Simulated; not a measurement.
# EuCu₂Sb₂: which moments are parallel?

EuCu₂Sb₂ (space group P4/nmm, No. 129). Collinear spins, PBEsol+U. Red arrows stand for moments up, blue ones for moments down; the arrows' direction in space is only a way to draw them. Other atoms are drawn small. Thin lines mark a cell that repeats in the calculation.

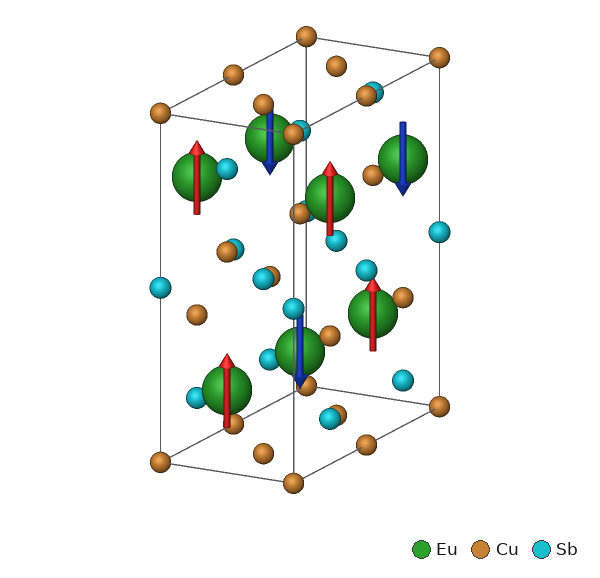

The Eu atoms carry 6.95 μB each, as the program attributes them to the atoms. Counted once each, as many moments point up as down, so the order is antiferromagnetic; the picture shows some atoms more than once. Seen from any one Eu atom, of the 4 Eu at 4.49 Å, 2 are parallel and 2 antiparallel; of the 4 Eu at 6.02 Å, 2 are parallel and 2 antiparallel; all four Eu at 6.35 Å are antiparallel. One run doesn't tell whether another order has a lower energy.

Cost of the run (SCF, PBEsol+U, spin-polarised, EuCu2Sb2, 20 atoms, k-mesh 8×4×4, cutoff 420 eV): 2 min of wall time on 8 threads of Intel Xeon Platinum 8559C (Emerald Rapids), shared host.
